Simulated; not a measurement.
## Single-point calculation of Rh$_{12}$Cl (part 1 of 2)

- system: Rh$_{12}$Cl (slab, 13 atoms in the cell)
- method: DFT, PBE, plane waves, PAW, PAW set soft_1, spin-polarised

The structure derives from an entry of the Crystallography Open Database.

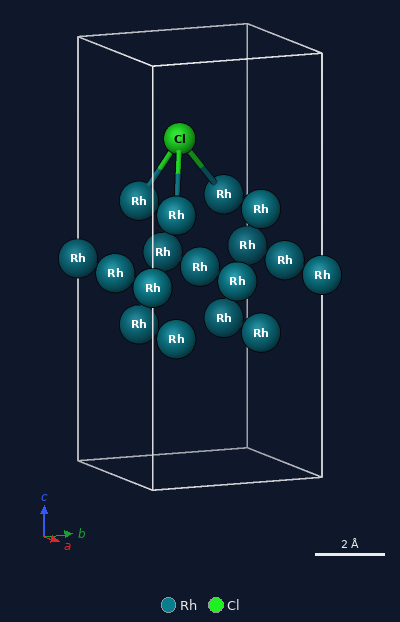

The structure (ball-and-stick view of the cell of the calculation, with the vacuum cut short, seen slightly off an axis).

### Input file
```yaml
crystal:
  lattice:
    - [5.4165863251, 0.0, 0.0]
    - [0.0, 5.4165863251, 0.0]
    - [0.0, 0.0, 19.173739469]
  atoms:
    - { symbol: Rh, position: [0.25, 0.25, 0.2086186686], spin: 0.2 }
    - { symbol: Rh, position: [0.25, 0.75, 0.2086186686], spin: 0.2 }
    - { symbol: Rh, position: [0.75, 0.25, 0.2086186686], spin: 0.2 }
    - { symbol: Rh, position: [0.75, 0.75, 0.2086186686], spin: 0.2 }
    - { symbol: Rh, position: [0.0, 0.0, 0.3044995961], spin: 0.2 }
    - { symbol: Rh, position: [0.0, 0.5, 0.3044995961], spin: 0.2 }
    - { symbol: Rh, position: [0.5, 0.0, 0.3044995961], spin: 0.2 }
    - { symbol: Rh, position: [0.5, 0.5, 0.3044995961], spin: 0.2 }
    - { symbol: Rh, position: [0.25, 0.25, 0.4002213278], spin: 0.2 }
    - { symbol: Rh, position: [0.25, 0.75, 0.4002213278], spin: 0.2 }
    - { symbol: Rh, position: [0.75, 0.25, 0.4002213278], spin: 0.2 }
    - { symbol: Rh, position: [0.75, 0.75, 0.4002213278], spin: 0.2 }
    - { symbol: Cl, position: [0.4166666667, 0.4166666667, 0.5005845434], spin: 0.2 }
kpoints:
  mp_grid: { grid: [5, 5, 1] }
hamiltonian:
  xc: pbe
  pseudopotentials: { kind: paw, paw: { folder: soft_1 } }
scf:
  occupations: { method: gaussian, width: 0.1 }
output:
  forces: true
  eigenvalues: true
efield:
  axis: 3
  dipole_correction: true
  ramp_width: 0.04
accuracy: low
magnetization:
  spin_polarized: true
```

Launched with:
```bash
dft run input.yaml --threads 4 --pin off --max-ram 12288MiB --backend cpu --events-out ev --progress --plain --runs-dir out
```

### The program's output
```
Engine: dft, aarch64-unknown-linux-gnu
Pseudopotentials: kind: paw
Pseudopotential: Rh, paw, valence charge 17, recommended cutoff 420 eV (normal), [file]
Pseudopotential: Cl, paw, valence charge 7, recommended cutoff 420 eV (normal), [file]
Functional definition: PBE
  parameter kappa = 0.804
  parameter beta = 0.06672455060314922
  exchange = pbe_x(kappa = kappa, mu = beta*pi^2/3)
  correlation = pbe_c(beta = beta)
Crystal: 13 atoms, lattice volume = 562.546 Å³
Basis set: ecut = 420 eV, 10949 PW (Γ), exchange–correlation on 80×80×270 points (8 copies of the dense FFT grid, shifted against one another)
Bands: 129, of which v1, the nominal top of the filled ones, is band 106 counted from 1 (105 counted from 0)
Symmetry: 2 space group operations
k-points: 9 of 25 (time reversal used)
Non-local potential: Rh, projectors of the file, l = 0: 3, l = 1: 2, l = 2: 2, l = 3: 1
Non-local potential: Cl, projectors of the file, l = 0: 2, l = 1: 2, l = 2: 1
PAW form: soft (Blöchl's): semilocal exchange-correlation on the pseudo side does not see the compensation charge
PAW one-centre angular grid: Rh, 590 points (default); XC on 64 Gauss nodes
PAW one-centre angular grid: Cl, 110 points (default); XC on 64 Gauss nodes
Initial density: superposition of atomic densities (neutral atoms: chi_scale 0, normalization atom)
Starting moments: Σ|m| = 2.6 μB on 13 of 13 sites
Initial wavefunctions: pseudopotential atomic-orbital guess
Functional: x = pbe(κ = 0.804, μ = 0.2195149727645171), c = pbe(β = 0.06672455060314922)
SCF iter   1: F=—  HF=-77915.001719 eV  |F-HF|=—  |Δ(HF+E_count)|=         —  Δρ=2.90e-2 (↑2.90e-2 ↓2.15e-2)  dr2=1.83e1  dr2_m=1.81e-1  M=0.175 μB ∫|m|=0.184 μB  β_m=0.32  ethr=3.10e-3  p=-0.000 e·Å  D=-6.53e-5 V/Å  ΔV_dip=0.00 eV  dr2_dipole=8.03e-4  V_vac-E_F(+/−)=5.91/5.91 eV  ⟨swp⟩=9.1  Hψ=10578  notcnv=0  defer=35
Mixer restart at iter 1: flushing history
efield: sawtooth ramp at fractional position 0.8346 (placed from the atoms, in the widest stretch of the axis that holds none; the zero of the levels goes with the place), width 0.0400; the density the first Hamiltonian is built on has a dipole p = -0.000 e·Å; the dipole correction subtracts the counter field D = -6.53e-5 V/Å, which shifts the + side's vacuum level by +0.00 eV against the − side's; the planar-averaged density in the ramp window peaks in size at 4.8e-5 e/Å³
preconditioner: auto → LDOS  [metal: Δε(μ)=0.034 eV  Ē_g=6.109 eV  σ=0.100 eV  W_gap=0.19  n_scr=102 (ndim 8)  ℏωp=16.8 eV  f_vac=0.592  D(μ)=9.61/eV (n_scr^D=58)]
spin=Collinear: LDOS preconditioning applied to the charge; magnetization (m = ρ↑ − ρ↓) channel mixes plain (no charge-response kernel on spin).
SCF iter   2: F=—  HF=-77908.559780 eV  |F-HF|=—  |Δ(HF+E_count)|=    6.44e0  Δρ=1.22e-2 (↑1.22e-2 ↓8.82e-3)  dr2=1.90e0  dr2_m=8.41e-2  M=0.161 μB ∫|m|=0.171 μB  β_m=0.36  ethr=3.10e-3  p=-0.005 e·Å  D=-1.53e-3 V/Å  ΔV_dip=0.03 eV  dr2_dipole=6.12e-4  V_vac-E_F(+/−)=5.58/5.55 eV  ⟨swp⟩=2.0  Hψ=4428  notcnv=0  defer=200
density mixer auto → msr1: a metal under ldos (density of states about μ 2.66 of a free-electron gas's, 102 screened modes)
SCF iter   3: F=—  HF=-77908.096167 eV  |F-HF|=—  |Δ(HF+E_count)|=   4.64e-1  Δρ=5.11e-3 (↑5.11e-3 ↓4.83e-3)  dr2=1.98e-1  dr2_m=2.60e-2  M=0.114 μB ∫|m|=0.122 μB  β_m=0.55  ethr=9.01e-4  p=-0.018 e·Å  D=-5.68e-3 V/Å  ΔV_dip=0.11 eV  dr2_dipole=1.06e-6  V_vac-E_F(+/−)=5.39/5.29 eV  ⟨swp⟩=2.1  Hψ=3823  notcnv=0  defer=198
SCF iter   4: F=—  HF=-77908.119365 eV  |F-HF|=—  |Δ(HF+E_count)|=   2.32e-2  Δρ=1.03e-3 (↑8.87e-4 ↓1.03e-3)  dr2=9.19e-3  dr2_m=1.30e-3  M=0.039 μB ∫|m|=0.047 μB  β_m=0.59  ethr=9.36e-5  p=-0.047 e·Å  D=-1.52e-2 V/Å  ΔV_dip=0.29 eV  dr2_dipole=1.16e-4  V_vac-E_F(+/−)=5.31/5.01 eV  ⟨swp⟩=2.7  Hψ=4090  notcnv=0  defer=198
SCF iter   5: F=—  HF=-77908.121818 eV  |F-HF|=—  |Δ(HF+E_count)|=   2.45e-3  Δρ=2.26e-4 (↑1.84e-4 ↓2.26e-4)  dr2=9.97e-4  dr2_m=6.45e-5  M=0.015 μB ∫|m|=0.023 μB  β_m=0.67  ethr=4.36e-6  p=-0.058 e·Å  D=-1.88e-2 V/Å  ΔV_dip=0.36 eV  dr2_dipole=2.42e-5  V_vac-E_F(+/−)=5.30/4.94 eV  ⟨swp⟩=2.5  Hψ=4519  notcnv=0  defer=198
SCF iter   6: F=—  HF=-77908.122244 eV  |F-HF|=—  |Δ(HF+E_count)|=   4.25e-4  Δρ=1.05e-4 (↑9.48e-5 ↓1.05e-4)  dr2=3.18e-4  dr2_m=9.97e-6  M=0.007 μB ∫|m|=0.012 μB  β_m=0.66  ethr=4.72e-7  p=-0.063 e·Å  D=-2.03e-2 V/Å  ΔV_dip=0.39 eV  dr2_dipole=1.73e-5  V_vac-E_F(+/−)=5.29/4.90 eV  ⟨swp⟩=2.6  Hψ=3975  notcnv=0  defer=198
SCF iter   7: F=—  HF=-77908.122281 eV  |F-HF|=—  |Δ(HF+E_count)|=   3.71e-5  Δρ=4.26e-5 (↑4.26e-5 ↓4.20e-5)  dr2=6.33e-5  dr2_m=2.06e-6  M=0.003 μB ∫|m|=0.006 μB  β_m=0.60  ethr=1.51e-7  p=-0.066 e·Å  D=-2.11e-2 V/Å  ΔV_dip=0.40 eV  dr2_dipole=2.38e-6  V_vac-E_F(+/−)=5.29/4.88 eV  ⟨swp⟩=2.0  Hψ=3338  notcnv=0  defer=198
SCF iter   8: F=—  HF=-77908.122277 eV  |F-HF|=—  |Δ(HF+E_count)|=   4.33e-6  Δρ=1.53e-5 (↑1.44e-5 ↓1.53e-5)  dr2=1.94e-6  dr2_m=6.24e-7  M=0.001 μB ∫|m|=0.004 μB  β_m=0.65  ethr=3.00e-8  p=-0.067 e·Å  D=-2.14e-2 V/Å  ΔV_dip=0.41 eV  dr2_dipole=7.77e-8  V_vac-E_F(+/−)=5.29/4.88 eV  ⟨swp⟩=2.6  Hψ=3754  notcnv=0  defer=198
SCF iter   9: F=—  HF=-77908.122279 eV  |F-HF|=—  |Δ(HF+E_count)|=   2.10e-6  Δρ=8.40e-6 (↑8.40e-6 ↓7.47e-6)  dr2=4.29e-7  dr2_m=2.41e-7  M=0.001 μB ∫|m|=0.002 μB  β_m=0.73  ethr=9.21e-10  p=-0.067 e·Å  D=-2.15e-2 V/Å  ΔV_dip=0.41 eV  dr2_dipole=2.82e-8  V_vac-E_F(+/−)=5.29/4.88 eV  ⟨swp⟩=2.5  Hψ=4190  notcnv=0  defer=198
SCF iter  10: F=—  HF=-77908.122279 eV  |F-HF|=—  |Δ(HF+E_count)|=   5.33e-7  Δρ=4.05e-6 (↑4.05e-6 ↓3.32e-6)  dr2=1.78e-7  dr2_m=5.37e-8  M=0.000 μB ∫|m|=0.001 μB  β_m=0.71  ethr=2.03e-10  p=-0.067 e·Å  D=-2.15e-2 V/Å  ΔV_dip=0.41 eV  dr2_dipole=3.36e-10  V_vac-E_F(+/−)=5.29/4.88 eV  ⟨swp⟩=3.3  Hψ=5245  notcnv=0  defer=198
SCF iter  11: F=—  HF=-77908.122279 eV  |F-HF|=—  |Δ(HF+E_count)|=   8.64e-9  Δρ=1.87e-6 (↑1.61e-6 ↓1.87e-6)  dr2=3.44e-8  dr2_m=1.18e-8  M=0.000 μB ∫|m|=0.000 μB  β_m=0.74  ethr=8.44e-11  p=-0.067 e·Å  D=-2.15e-2 V/Å  ΔV_dip=0.41 eV  dr2_dipole=2.54e-9  V_vac-E_F(+/−)=5.29/4.88 eV  ⟨swp⟩=2.4  Hψ=3879  notcnv=0  defer=198
SCF iter  12: F=—  HF=-77908.122279 eV  |F-HF|=—  |Δ(HF+E_count)|=   1.02e-8  Δρ=8.61e-7 (↑8.61e-7 ↓7.78e-7)  dr2=6.19e-9  dr2_m=2.54e-9  M=0.000 μB ∫|m|=0.000 μB  β_m=0.74  ethr=1.63e-11  p=-0.067 e·Å  D=-2.15e-2 V/Å  ΔV_dip=0.41 eV  dr2_dipole=4.27e-14  V_vac-E_F(+/−)=5.29/4.88 eV  ⟨swp⟩=2.8  Hψ=4734  notcnv=0  defer=198
SCF iter  13: F=—  HF=-77908.122279 eV  |F-HF|=—  |Δ(HF+E_count)|=   3.87e-9  Δρ=3.07e-7 (↑3.07e-7 ↓2.84e-7)  dr2=1.78e-9  dr2_m=2.58e-10  M=0.000 μB ∫|m|=0.000 μB  β_m=0.67  ethr=2.93e-12  p=-0.067 e·Å  D=-2.15e-2 V/Å  ΔV_dip=0.41 eV  dr2_dipole=4.87e-13  V_vac-E_F(+/−)=5.29/4.88 eV  ⟨swp⟩=3.1  Hψ=5192  notcnv=0  defer=198
SCF iter  14: F=-77908.122279 eV  HF=-77908.122279 eV  |F-HF|=1.31e-10  |Δ(HF+E_count)|=  2.47e-10  Δρ=1.24e-7 (↑8.52e-8 ↓1.24e-7)  dr2=2.75e-10  dr2_m=1.05e-11  M=-0.000 μB ∫|m|=0.000 μB  ethr=1.00e-12  p=-0.067 e·Å  D=-2.15e-2 V/Å  ΔV_dip=0.41 eV  dr2_dipole=3.49e-12  V_vac-E_F(+/−)=5.29/4.88 eV  ⟨swp⟩=13.8  Hψ=9760  notcnv=0
WARN: efield: at this solve's end the planar-averaged density reaches 4.86e-5 e/Å³ inside the ramp window [0.7824, 0.9268] (bound 1e-5 e/Å³), and -4.80e-5 e/Å³ on another of its planes; by the running means of the window's planes the mean density over a ramp is at most 1.07e-5 e/Å³, which is held to the bound (the quickstart, § The vacuum guard, A window that rings); the window's nearer edge stands 5.40 Å from this solve's nearest atom along the axis. Its work functions, free energy, forces, stress, dipole, levels and responses can be off, and this figure does not tell by how much. A short vacuum, a low `basis.ecutwfc` or `basis.ecutrho_ratio` and negative occupations (`scf.occupations.method`) can put density there. See the manual's quickstart, § The vacuum guard
SCF 1 converged in 14 iterations: F = -77908.122279 eV  dr2 = 2.75e-10
  greatest PAW one-centre occupation: 1.000 electrons in one spin orbital (limit 2), on the Rh atom at site 4 (counted from 0), in its partial waves of l = 0
```

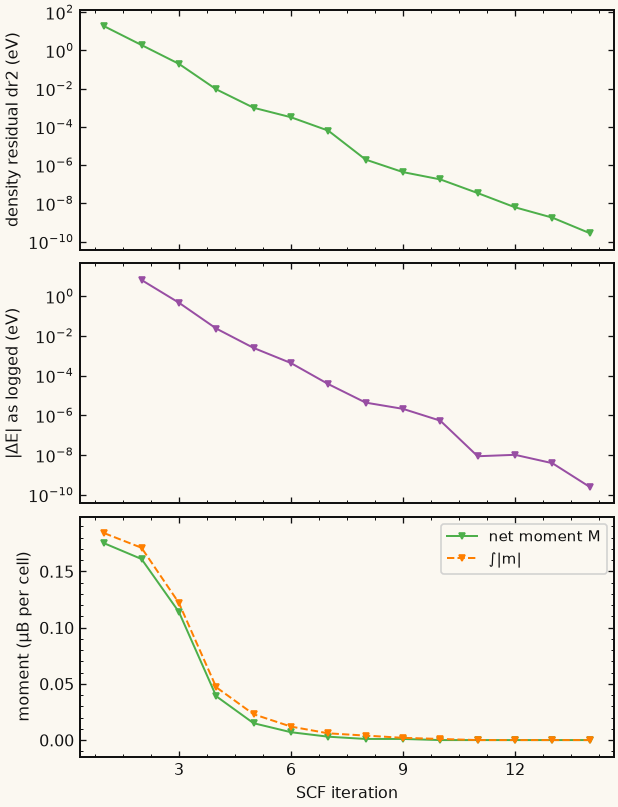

Convergence of the self-consistent field: density residual dr2, size of the energy change and magnetic moment against the SCF iteration. The residual falls at every step. The net moment goes from 0.2 to 0.0 μB per cell, and ∫|m| falls to zero.

```
WARN: the starting moments were not kept: the SCF closed with an absolute magnetisation of 3.4e-5 μB, where they sum to 2.6 μB in size (13 sites). That is at most 0.1 of that sum. Measured as dr2_m measures the in/out step, that magnetisation stands 7.5e-11 eV from none, at or under the dr2_threshold of 1.0e-7 eV: it is no larger than a step whose dr2_m would equal this threshold. The system may hold no moment; this SCF shows only that its start led to no more than that. To try another start: raise the starting moments (crystal.atoms[].spin, magnetization.per_species, magnetization.initial_magnetization, or on a non-collinear deck that types none of these the spinor_matrix: blocks that start its atoms; where the total moment is fixed, keep their sum and leave initial_magnetization as it is; typed ones take the place of any that the run laid by itself, positive ones on a crystal's lanthanoids without a Hubbard term where scf.initial_density.shell_occupations: [] is typed) or, if the notice of its spin-set hold's release reads "site moments contracting" or "site moments show no strong build", lengthen the hold (scf.mixing.spin_hold: { on: { confirm: 4 } }). Each may lead to a state that holds a moment. A second SCF, from the converged charge density, with the starting moments and any scf.initial_density.shell_occupations laid on it anew, would have followed, and was not run: the deck does not ask for one (magnetization.retry_lost_moments is false, the default). To let it run, set magnetization.retry_lost_moments: true and run the deck again, where that key's refused combinations let it; where memory then withholds it, that run's warning says so.
SCF converged after 14 iterations
Magnetization: -0.0000 μB (105.5000 up, 105.5000 down)
Absolute magnetization: 0.0000 μB (∫|ρ↑−ρ↓|, with the PAW one-centre terms)
Spin contamination: 0.0000 ħ² per cell (⟨S²⟩ above its minimum at these occupations)
Per-site moments (μB) at R_I (Å): [(-4.650886645154511e-6, 1.0950399300517264), (-3.676869653274684e-6, 1.0950399300517262), (-3.6768696534966766e-6, 1.0950399300517262), (-2.9865030629964877e-6, 1.0950399300517262), (2.9546477834361463e-7, 1.0941683493500365), (1.210135387352916e-8, 1.0941683493500365), (1.2101353848207906e-8, 1.0941683493500365), (-8.25944087577174e-7, 1.0941683493500367), (1.1531703467302271e-6, 0.9526021384277994), (3.100940275786446e-6, 1.0941683493500365), (3.1009402756375434e-6, 1.0941683493500365), (5.429851985383178e-6, 1.0941683493500365), (3.539425966655779e-7, 0.9526021384277994)]
Free energy (F): -77908.122279 eV
Harris-Foulkes:  -77908.122279 eV  (|F-HF|=1.31e-10)
Internal energy: -77908.054433 eV  (E = F + TS)
E sigma→0 (E₀):  -77908.088356 eV
Entropy (-TS):   -0.067846 eV (-5.219 meV/atom)
```

Cost: the run behind this (13 atoms in its input) took 60 s on 4 threads of Arm Neoverse V1, with a peak memory of 2 GiB. The host was shared, so the time is rough. The program was a development build.
